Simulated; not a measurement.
# ZrSi (triplet): B3LYP, wB97M-V, B2PLYP over vertical spin and charge gaps, def2-QZVPP

Aim: run ZrSi (triplet) with these functionals over vertical spin and charge gaps, and hold them against the top wave-function level at the same points.

Computed with an electronic-structure code, Gaussian basis. Level: def2-QZVPP, all electrons in the functionals, frozen cores in the correlation of double hybrids and RPA.

To be run: B3LYP, wB97M-V, B2PLYP, at charge 0, triplet; charge 0, singlet; charge 0, quintet; charge 1, doublet; charge 1, quartet.

2 further runs of the same task are left out: 2 set aside as unsound or not needed.

## 1. The geometry

The geometry is a PBE0/def2-TZVP stationary point (not a proven minimum). No spin-orbit coupling is included. Elements past krypton take def2 core potentials.

2 atoms, charge 0, spin multiplicity 3.

Atoms are counted from 1 here; the program's logs count them from 0.

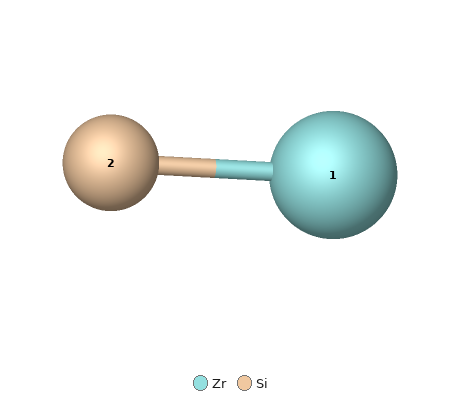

The geometry (zirconium light teal, silicon light orange); atoms are numbered from 1 in the order of the file.

No dispersion term is added; wB97M-V holds VV10 nonlocal correlation. B3LYP takes the VWN-RPA correlation.

The geometry shown and the zero of energy belong to the point charge 0, triplet. The yardstick, UCCSD(T), and other wave-function levels (R restricted, U unrestricted, valence and pair active spaces) come from earlier runs.

## 2. B3LYP, charge 0, triplet

The input, in.yaml:

```yaml
crystal:
  periodic: [false, false, false]
  atoms:
    - {symbol: Zr, position_ang: [0.000000, 0.000000, 0.000000]}
    - {symbol: Si, position_ang: [0.000000, 0.000000, 2.390400]}
basis:
  gaussian: {orbitals: "def2-QZVPP.json"}
magnetization: {spin_polarized: true, initial_magnetization: 2}
hamiltonian: {xc: {name: B3LYP}}
```

On the command line:

```console
> dft run in.yaml --threads 2 --pin off --events-out ev --progress --plain --max-ram 15360MiB --backend cuda --devices 0, --max-vram 18GiB
```

What it wrote:

```text
Functional definition: B3LYP
  name "B3LYP"
  cite "Stephens, Devlin, Chabalowski & Frisch, J. Phys. Chem. 98, 11623 (1994) doi:10.1021/j100096a001"
  cite "Becke, Phys. Rev. A 38, 3098 (1988) doi:10.1103/PhysRevA.38.3098"
  cite "Lee, Yang & Parr, Phys. Rev. B 37, 785 (1988) doi:10.1103/PhysRevB.37.785"
  cite "Vosko, Wilk & Nusair, Can. J. Phys. 58, 1200 (1980) doi:10.1139/p80-159"
  parameter a0 = 0.2
  parameter ax = 0.72
  parameter ac = 0.81
  exchange = (1 - a0 - ax)*slater_x + ax*b88_x + a0*exact_x
  correlation = (1 - ac)*vwn_rpa_c + ac*lyp_c
774 factors; their error is unknown
mean field evaluation 1: about -9150.4840 eV, gradient 2.3e1 eV
mean field evaluation 2: about -9126.5910 eV, gradient 5.5e1 eV
mean field evaluation 4: about -9153.8872 eV, gradient 7.3e0 eV
mean field evaluation 8: about -9154.3127 eV, gradient 2.3e-1 eV
mean field evaluation 16: about -9154.3349 eV, gradient 6.9e-3 eV
mean field evaluation 32: about -9154.3349 eV, gradient 8.5e-5 eV
mean field evaluation 64: about -9154.1010 eV, gradient 4.1e-1 eV
mean field -9154.33489473 eV, -336.4156023503 hartree, gradient 2.5e-6 eV, S^2 2.086037; 9 other end points of the search recorded, 0 dependent functions left out
reference -9154.33507169 eV, -336.4156088533 hartree; 14, 12 occupied and 137, 139 virtual orbitals, 774 factors
Total energy: -9154.33507169 eV, -336.4156088533 hartree
```

Run time: 6 s. Hardware: 1 × H100 (card shared with other runs) with 2 threads of AMD EPYC 7R13, shared host; peak host memory 0.84 GiB.

From the report: ⟨S²⟩ of the determinant 2.086 (pure triplet: 2.00).

## 3. B3LYP, charge 0, singlet

in.yaml, as its differences from that of step 2:

```diff
@@ -7,3 +7,3 @@
   gaussian: {orbitals: "def2-QZVPP.json"}
-magnetization: {spin_polarized: true, initial_magnetization: 2}
+magnetization: {spin_polarized: true, initial_magnetization: 0}
 hamiltonian: {xc: {name: B3LYP}}
```

The command is unchanged.

What it wrote, cut to the lines that bear on the results:

```text
Functional definition: B3LYP
  name "B3LYP"
  cite "Stephens, Devlin, Chabalowski & Frisch, J. Phys. Chem. 98, 11623 (1994) doi:10.1021/j100096a001"
  cite "Becke, Phys. Rev. A 38, 3098 (1988) doi:10.1103/PhysRevA.38.3098"
  cite "Lee, Yang & Parr, Phys. Rev. B 37, 785 (1988) doi:10.1103/PhysRevB.37.785"
  cite "Vosko, Wilk & Nusair, Can. J. Phys. 58, 1200 (1980) doi:10.1139/p80-159"
[...]
774 factors; their error is unknown
[...]
mean field -9154.31613729 eV, -336.4149130271 hartree, gradient 6.5e-6 eV, S^2 0.716560; 19 other end points of the search recorded, 0 dependent functions left out
reference -9154.31631451 eV, -336.4149195399 hartree; 13, 13 occupied and 138, 138 virtual orbitals, 774 factors
Total energy: -9154.31631451 eV, -336.4149195399 hartree
```

Wall time 12 s (1 × H100 (card shared with other runs) with 2 threads of AMD EPYC 7R13, shared host); peak host memory 0.85 GiB.

From the report: ⟨S²⟩ of the determinant 0.717 (pure singlet: 0.00). The determinant is far from a pure spin state, so its energy mixes those of several spin states (harmless only where they are near-degenerate, as at dissociation).

From charge 0, triplet: +0.019 eV.

## 4. B3LYP, charge 0, quintet

in.yaml, as its differences from that of step 3:

```diff
@@ -7,3 +7,3 @@
   gaussian: {orbitals: "def2-QZVPP.json"}
-magnetization: {spin_polarized: true, initial_magnetization: 0}
+magnetization: {spin_polarized: true, initial_magnetization: 4}
 hamiltonian: {xc: {name: B3LYP}}
```

Launched as before.

What it wrote, cut to the lines that bear on the results:

```text
Functional definition: B3LYP
  name "B3LYP"
  cite "Stephens, Devlin, Chabalowski & Frisch, J. Phys. Chem. 98, 11623 (1994) doi:10.1021/j100096a001"
  cite "Becke, Phys. Rev. A 38, 3098 (1988) doi:10.1103/PhysRevA.38.3098"
  cite "Lee, Yang & Parr, Phys. Rev. B 37, 785 (1988) doi:10.1103/PhysRevB.37.785"
  cite "Vosko, Wilk & Nusair, Can. J. Phys. 58, 1200 (1980) doi:10.1139/p80-159"
[...]
774 factors; their error is unknown
[...]
mean field -9154.23559874 eV, -336.4119532900 hartree, gradient 4.7e-6 eV, S^2 6.008612; 8 other end points of the search recorded, 0 dependent functions left out
reference -9154.23577776 eV, -336.4119598689 hartree; 15, 11 occupied and 136, 140 virtual orbitals, 774 factors
Total energy: -9154.23577776 eV, -336.4119598689 hartree
```

It took 9.5 s on 1 × H100 (card shared with other runs) with 2 threads of AMD EPYC 7R13, shared host; peak host memory 0.84 GiB.

From the report: ⟨S²⟩ of the determinant 6.009 (pure quintet: 6.00).

From charge 0, triplet: +0.099 eV.

## 5. B3LYP, charge 1, doublet

in.yaml, as its differences from that of step 4:

```diff
@@ -7,3 +7,4 @@
   gaussian: {orbitals: "def2-QZVPP.json"}
-magnetization: {spin_polarized: true, initial_magnetization: 4}
+total_charge: 1
+magnetization: {spin_polarized: true, initial_magnetization: 1}
 hamiltonian: {xc: {name: B3LYP}}
```

Same command.

What it wrote, cut to the lines that bear on the results:

```text
Functional definition: B3LYP
  name "B3LYP"
  cite "Stephens, Devlin, Chabalowski & Frisch, J. Phys. Chem. 98, 11623 (1994) doi:10.1021/j100096a001"
  cite "Becke, Phys. Rev. A 38, 3098 (1988) doi:10.1103/PhysRevA.38.3098"
  cite "Lee, Yang & Parr, Phys. Rev. B 37, 785 (1988) doi:10.1103/PhysRevB.37.785"
  cite "Vosko, Wilk & Nusair, Can. J. Phys. 58, 1200 (1980) doi:10.1139/p80-159"
[...]
774 factors; their error is unknown
[...]
mean field -9147.67948718 eV, -336.1710206339 hartree, gradient 9.6e-6 eV, S^2 1.286288; 24 other end points of the search recorded, 0 dependent functions left out
reference -9147.67968155 eV, -336.1710277769 hartree; 13, 12 occupied and 138, 139 virtual orbitals, 774 factors
Total energy: -9147.67968155 eV, -336.1710277769 hartree
```

Wall time 46 s (1 × H100 (card shared with other runs) with 2 threads of AMD EPYC 7R13, shared host); peak host memory 0.85 GiB.

From the report: ⟨S²⟩ of the determinant 1.286 (pure doublet: 0.75). The determinant is far from a pure spin state, so its energy mixes those of several spin states (harmless only where they are near-degenerate, as at dissociation).

From charge 0, triplet: +6.655 eV.

## 6. B3LYP, charge 1, quartet

in.yaml, as its differences from that of step 5:

```diff
@@ -8,3 +8,3 @@
 total_charge: 1
-magnetization: {spin_polarized: true, initial_magnetization: 1}
+magnetization: {spin_polarized: true, initial_magnetization: 3}
 hamiltonian: {xc: {name: B3LYP}}
```

The command is unchanged.

What it wrote, cut to the lines that bear on the results:

```text
Functional definition: B3LYP
  name "B3LYP"
  cite "Stephens, Devlin, Chabalowski & Frisch, J. Phys. Chem. 98, 11623 (1994) doi:10.1021/j100096a001"
  cite "Becke, Phys. Rev. A 38, 3098 (1988) doi:10.1103/PhysRevA.38.3098"
  cite "Lee, Yang & Parr, Phys. Rev. B 37, 785 (1988) doi:10.1103/PhysRevB.37.785"
  cite "Vosko, Wilk & Nusair, Can. J. Phys. 58, 1200 (1980) doi:10.1139/p80-159"
[...]
774 factors; their error is unknown
[...]
mean field -9147.67651763 eV, -336.1709115050 hartree, gradient 3.0e-6 eV, S^2 3.766607; 8 other end points of the search recorded, 0 dependent functions left out
reference -9147.67671376 eV, -336.1709187127 hartree; 14, 11 occupied and 137, 140 virtual orbitals, 774 factors
Total energy: -9147.67671376 eV, -336.1709187127 hartree
```

Run time: 4.8 s. Hardware: 1 × H100 (card shared with other runs) with 2 threads of AMD EPYC 7R13, shared host; peak host memory 0.83 GiB.

From the report: ⟨S²⟩ of the determinant 3.767 (pure quartet: 3.75).

From charge 0, triplet: +6.658 eV.

## 7. wB97M-V, charge 0, triplet

The input, in.yaml:

```yaml
crystal:
  periodic: [false, false, false]
  atoms:
    - {symbol: Zr, position_ang: [0.000000, 0.000000, 0.000000]}
    - {symbol: Si, position_ang: [0.000000, 0.000000, 2.390400]}
basis:
  gaussian: {orbitals: "def2-QZVPP.json"}
magnetization: {spin_polarized: true, initial_magnetization: 2}
hamiltonian: {xc: {name: wB97M-V}}
output: {orbitals: {seedname: orbitals}}
```

Same command.

What it wrote, cut to the lines that bear on the results:

```text
Functional definition: wB97M-V
  name "wB97M-V"
  cite "Mardirossian & Head-Gordon, J. Chem. Phys. 144, 214110 (2016) doi:10.1063/1.4952647"
  cite "Becke, J. Chem. Phys. 107, 8554 (1997) doi:10.1063/1.475007"
  cite "Vydrov & Van Voorhis, J. Chem. Phys. 133, 244103 (2010) doi:10.1063/1.3521275"
  # Of w^i u^j: cxij and so on, Table III.
[...]
  gx(w, u) = 1 - cx + cx01*u + cx10*w
  gss(w, u) = css00 + css04*u^4 + css10*w + css20*w^2 + css43*w^4*u^3
  gos(w, u) = cos00 + cos10*w + (cos20 + cos21*u)*w^2 + (cos60 + cos61*u)*w^6
[...]
      + integral(e_c_pw_mod_opposite_spin*gos(b97_w_opposite, b97_u_opposite)) + vv10(b, c)
743 factors; their error is unknown
175 factors; integrals over basis functions are off by at most 5.9e-5 eV
[...]
mean field -9150.21088680 eV, -336.2640478541 hartree, gradient 9.6e-6 eV, S^2 2.072213; 5 other end points of the search recorded, 0 dependent functions left out
reference -9150.21092620 eV, -336.2640493021 hartree; 14, 12 occupied and 137, 139 virtual orbitals, 743 factors
Total energy: -9150.21092620 eV, -336.2640493021 hartree
```

Run time: 7.5 s. Hardware: 1 × H100 (card shared with other runs) with 2 threads of AMD EPYC 7R13, shared host; peak host memory 0.99 GiB.

From the report: ⟨S²⟩ of the determinant 2.072 (pure triplet: 2.00).

## 8. wB97M-V, charge 0, singlet

in.yaml, as its differences from that of step 7:

```diff
@@ -7,3 +7,3 @@
   gaussian: {orbitals: "def2-QZVPP.json"}
-magnetization: {spin_polarized: true, initial_magnetization: 2}
+magnetization: {spin_polarized: true, initial_magnetization: 0}
 hamiltonian: {xc: {name: wB97M-V}}
```

The command is unchanged.

What it wrote, cut to the lines that bear on the results:

```text
Functional definition: wB97M-V
  name "wB97M-V"
  cite "Mardirossian & Head-Gordon, J. Chem. Phys. 144, 214110 (2016) doi:10.1063/1.4952647"
  cite "Becke, J. Chem. Phys. 107, 8554 (1997) doi:10.1063/1.475007"
  cite "Vydrov & Van Voorhis, J. Chem. Phys. 133, 244103 (2010) doi:10.1063/1.3521275"
  # Of w^i u^j: cxij and so on, Table III.
[...]
  gx(w, u) = 1 - cx + cx01*u + cx10*w
  gss(w, u) = css00 + css04*u^4 + css10*w + css20*w^2 + css43*w^4*u^3
  gos(w, u) = cos00 + cos10*w + (cos20 + cos21*u)*w^2 + (cos60 + cos61*u)*w^6
[...]
      + integral(e_c_pw_mod_opposite_spin*gos(b97_w_opposite, b97_u_opposite)) + vv10(b, c)
743 factors; their error is unknown
175 factors; integrals over basis functions are off by at most 5.9e-5 eV
[...]
mean field -9150.08623759 eV, -336.2594670804 hartree, gradient 8.9e-6 eV, S^2 0.611885; 10 other end points of the search recorded, 0 dependent functions left out
reference -9150.08627734 eV, -336.2594685409 hartree; 13, 13 occupied and 138, 138 virtual orbitals, 743 factors
Total energy: -9150.08627734 eV, -336.2594685409 hartree
```

Wall time 17 s (1 × H100 (card shared with other runs) with 2 threads of AMD EPYC 7R13, shared host); peak host memory 1 GiB.

From the report: ⟨S²⟩ of the determinant 0.612 (pure singlet: 0.00). The determinant is far from a pure spin state, so its energy mixes those of several spin states (harmless only where they are near-degenerate, as at dissociation).

From charge 0, triplet: +0.125 eV.

## 9. wB97M-V, charge 0, quintet

in.yaml, as its differences from that of step 8:

```diff
@@ -7,3 +7,3 @@
   gaussian: {orbitals: "def2-QZVPP.json"}
-magnetization: {spin_polarized: true, initial_magnetization: 0}
+magnetization: {spin_polarized: true, initial_magnetization: 4}
 hamiltonian: {xc: {name: wB97M-V}}
```

Launched as before.

What it wrote, cut to the lines that bear on the results:

```text
Functional definition: wB97M-V
  name "wB97M-V"
  cite "Mardirossian & Head-Gordon, J. Chem. Phys. 144, 214110 (2016) doi:10.1063/1.4952647"
  cite "Becke, J. Chem. Phys. 107, 8554 (1997) doi:10.1063/1.475007"
  cite "Vydrov & Van Voorhis, J. Chem. Phys. 133, 244103 (2010) doi:10.1063/1.3521275"
  # Of w^i u^j: cxij and so on, Table III.
[...]
  gx(w, u) = 1 - cx + cx01*u + cx10*w
  gss(w, u) = css00 + css04*u^4 + css10*w + css20*w^2 + css43*w^4*u^3
  gos(w, u) = cos00 + cos10*w + (cos20 + cos21*u)*w^2 + (cos60 + cos61*u)*w^6
[...]
      + integral(e_c_pw_mod_opposite_spin*gos(b97_w_opposite, b97_u_opposite)) + vv10(b, c)
743 factors; their error is unknown
175 factors; integrals over basis functions are off by at most 5.9e-5 eV
[...]
mean field -9150.19708934 eV, -336.2635408070 hartree, gradient 2.8e-5 eV, S^2 6.011072; 2 other end points of the search recorded, 0 dependent functions left out
reference -9150.19712800 eV, -336.2635422275 hartree; 15, 11 occupied and 136, 140 virtual orbitals, 743 factors
Total energy: -9150.19712800 eV, -336.2635422275 hartree
```

Wall time 9 s (1 × H100 (card shared with other runs) with 2 threads of AMD EPYC 7R13, shared host); peak host memory 0.99 GiB.

From the report: ⟨S²⟩ of the determinant 6.011 (pure quintet: 6.00).

From charge 0, triplet: +0.014 eV.

## 10. wB97M-V, charge 1, doublet

in.yaml, as its differences from that of step 9:

```diff
@@ -7,3 +7,4 @@
   gaussian: {orbitals: "def2-QZVPP.json"}
-magnetization: {spin_polarized: true, initial_magnetization: 4}
+total_charge: 1
+magnetization: {spin_polarized: true, initial_magnetization: 1}
 hamiltonian: {xc: {name: wB97M-V}}
```

Same command.

What it wrote, cut to the lines that bear on the results:

```text
Functional definition: wB97M-V
  name "wB97M-V"
  cite "Mardirossian & Head-Gordon, J. Chem. Phys. 144, 214110 (2016) doi:10.1063/1.4952647"
  cite "Becke, J. Chem. Phys. 107, 8554 (1997) doi:10.1063/1.475007"
  cite "Vydrov & Van Voorhis, J. Chem. Phys. 133, 244103 (2010) doi:10.1063/1.3521275"
  # Of w^i u^j: cxij and so on, Table III.
[...]
  gx(w, u) = 1 - cx + cx01*u + cx10*w
  gss(w, u) = css00 + css04*u^4 + css10*w + css20*w^2 + css43*w^4*u^3
  gos(w, u) = cos00 + cos10*w + (cos20 + cos21*u)*w^2 + (cos60 + cos61*u)*w^6
[...]
      + integral(e_c_pw_mod_opposite_spin*gos(b97_w_opposite, b97_u_opposite)) + vv10(b, c)
743 factors; their error is unknown
175 factors; integrals over basis functions are off by at most 5.9e-5 eV
[...]
mean field -9143.74054643 eV, -336.0262672313 hartree, gradient 5.2e-6 eV, S^2 0.840106; 4 other end points of the search recorded, 0 dependent functions left out
reference -9143.74059006 eV, -336.0262688346 hartree; 13, 12 occupied and 138, 139 virtual orbitals, 743 factors
Total energy: -9143.74059006 eV, -336.0262688346 hartree
```

Run time: 16 s. Hardware: 1 × H100 (card shared with other runs) with 2 threads of AMD EPYC 7R13, shared host; peak host memory 0.99 GiB.

From the report: ⟨S²⟩ of the determinant 0.840 (pure doublet: 0.75).

From charge 0, triplet: +6.470 eV.

## 11. wB97M-V, charge 1, quartet

in.yaml, as its differences from that of step 10:

```diff
@@ -8,3 +8,3 @@
 total_charge: 1
-magnetization: {spin_polarized: true, initial_magnetization: 1}
+magnetization: {spin_polarized: true, initial_magnetization: 3}
 hamiltonian: {xc: {name: wB97M-V}}
```

Same command.

What it wrote, cut to the lines that bear on the results:

```text
Functional definition: wB97M-V
  name "wB97M-V"
  cite "Mardirossian & Head-Gordon, J. Chem. Phys. 144, 214110 (2016) doi:10.1063/1.4952647"
  cite "Becke, J. Chem. Phys. 107, 8554 (1997) doi:10.1063/1.475007"
  cite "Vydrov & Van Voorhis, J. Chem. Phys. 133, 244103 (2010) doi:10.1063/1.3521275"
  # Of w^i u^j: cxij and so on, Table III.
[...]
  gx(w, u) = 1 - cx + cx01*u + cx10*w
  gss(w, u) = css00 + css04*u^4 + css10*w + css20*w^2 + css43*w^4*u^3
  gos(w, u) = cos00 + cos10*w + (cos20 + cos21*u)*w^2 + (cos60 + cos61*u)*w^6
[...]
      + integral(e_c_pw_mod_opposite_spin*gos(b97_w_opposite, b97_u_opposite)) + vv10(b, c)
743 factors; their error is unknown
175 factors; integrals over basis functions are off by at most 5.9e-5 eV
[...]
mean field -9143.76013937 eV, -336.0269872588 hartree, gradient 1.0e-5 eV, S^2 3.777929; 2 other end points of the search recorded, 0 dependent functions left out
reference -9143.76018544 eV, -336.0269889518 hartree; 14, 11 occupied and 137, 140 virtual orbitals, 743 factors
Total energy: -9143.76018544 eV, -336.0269889518 hartree
```

Run time: 5.5 s. Hardware: 1 × H100 (card shared with other runs) with 2 threads of AMD EPYC 7R13, shared host; peak host memory 0.99 GiB.

From the report: ⟨S²⟩ of the determinant 3.778 (pure quartet: 3.75).

From charge 0, triplet: +6.451 eV.

## 12. B2PLYP, charge 0, triplet

The input, in.yaml:

```yaml
crystal:
  periodic: [false, false, false]
  atoms:
    - {symbol: Zr, position_ang: [0.000000, 0.000000, 0.000000]}
    - {symbol: Si, position_ang: [0.000000, 0.000000, 2.390400]}
basis:
  gaussian: {orbitals: "def2-QZVPP.json"}
magnetization: {spin_polarized: true, initial_magnetization: 2}
hamiltonian: {xc: {name: B2PLYP}}
correlation: {electrons: outside_noble_gas}
```

Launched as before.

What it wrote, cut to the lines that bear on the results:

```text
Functional definition: B2PLYP
  name "B2PLYP"
  cite "Grimme, J. Chem. Phys. 124, 034108 (2006) doi:10.1063/1.2148954"
  cite "Becke, Phys. Rev. A 38, 3098 (1988) doi:10.1103/PhysRevA.38.3098"
  cite "Lee, Yang & Parr, Phys. Rev. B 37, 785 (1988) doi:10.1103/PhysRevB.37.785"
[...]
922 factors; integrals over basis functions are off by at most 1.0e-3 eV
[...]
mean field -9143.90275836 eV, -336.0322284097 hartree, gradient 3.5e-8 eV, S^2 2.755166; 20 other end points of the search recorded, 0 dependent functions left out
9 core orbitals not correlated: weight in the atoms' cores, before any rotation towards them, 0.998 or more for the frozen orbitals, at most 0.001 for the correlated occupied ones
reference -9143.90286910 eV, -336.0322324796 hartree; 5, 3 occupied and 137, 139 virtual orbitals, 922 factors
second order -6.38608969 eV of doubles, -0.00000000 eV of singles
Total energy: -9145.62711332 eV, -336.0955972858 hartree
```

Wall time 24 s (1 × H100 (card shared with other runs) with 2 threads of AMD EPYC 7R13, shared host); peak host memory 0.91 GiB.

From the report: ⟨S²⟩ of the determinant 2.755 (pure triplet: 2.00). The determinant is far from a pure spin state, so its energy mixes those of several spin states (harmless only where they are near-degenerate, as at dissociation).

## 13. B2PLYP, charge 0, singlet

in.yaml, as its differences from that of step 12:

```diff
@@ -7,3 +7,3 @@
   gaussian: {orbitals: "def2-QZVPP.json"}
-magnetization: {spin_polarized: true, initial_magnetization: 2}
+magnetization: {spin_polarized: true, initial_magnetization: 0}
 hamiltonian: {xc: {name: B2PLYP}}
```

Launched as before.

What it wrote, cut to the lines that bear on the results:

```text
Functional definition: B2PLYP
  name "B2PLYP"
  cite "Grimme, J. Chem. Phys. 124, 034108 (2006) doi:10.1063/1.2148954"
  cite "Becke, Phys. Rev. A 38, 3098 (1988) doi:10.1103/PhysRevA.38.3098"
  cite "Lee, Yang & Parr, Phys. Rev. B 37, 785 (1988) doi:10.1103/PhysRevB.37.785"
[...]
922 factors; integrals over basis functions are off by at most 1.0e-3 eV
[...]
mean field -9143.91203374 eV, -336.0325692738 hartree, gradient 1.2e-6 eV, S^2 1.816421; 22 other end points of the search recorded, 0 dependent functions left out
9 core orbitals not correlated: weight in the atoms' cores, before any rotation towards them, 0.998 or more for the frozen orbitals, at most 0.001 for the correlated occupied ones
reference -9143.91214472 eV, -336.0325733523 hartree; 4, 4 occupied and 138, 138 virtual orbitals, 922 factors
second order -6.00196423 eV of doubles, -0.00000000 eV of singles
Total energy: -9145.53267506 eV, -336.0921267439 hartree
```

It took 62 s on 1 × H100 (card shared with other runs) with 2 threads of AMD EPYC 7R13, shared host; peak host memory 0.89 GiB.

From the report: ⟨S²⟩ of the determinant 1.816 (pure singlet: 0.00). The determinant is far from a pure spin state, so its energy mixes those of several spin states (harmless only where they are near-degenerate, as at dissociation).

From charge 0, triplet: +0.094 eV.

(Continued in part 2 of 2.)
